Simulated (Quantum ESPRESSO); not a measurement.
# Structure of WTe₂

WTe₂ (space group Pmn2₁, No. 31); a = 3.465 Å, b = 6.252 Å and c = 14.018 Å. Cell and atoms were relaxed with PBEsol in Quantum ESPRESSO.

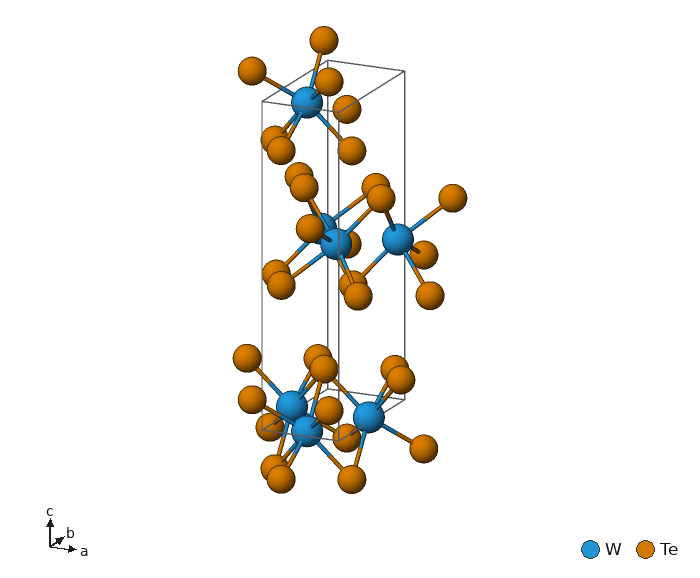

Thin lines mark the conventional cell. Atoms beyond the cell are drawn where they complete the neighbours of those inside.

Around each W lie six Te, 2.71–2.82 Å away. Each Te is bound to three W. The bonds drawn link the atoms into layers; none run from one layer to the next.

The conventional cell holds 4 formula units in 303.6 Å³, which makes a density of 9.60 g/cm³.

Measured cost: 20 min on 4 MPI ranks of AMD EPYC 9R45 (Zen 5), shared host (Quantum ESPRESSO's pw.x, cell relaxation, PBEsol, Te2W, 12 atoms, k-mesh 6×4×2, cutoff 612.3 eV).

[This study's Quantum ESPRESSO runs used version 7.5.]
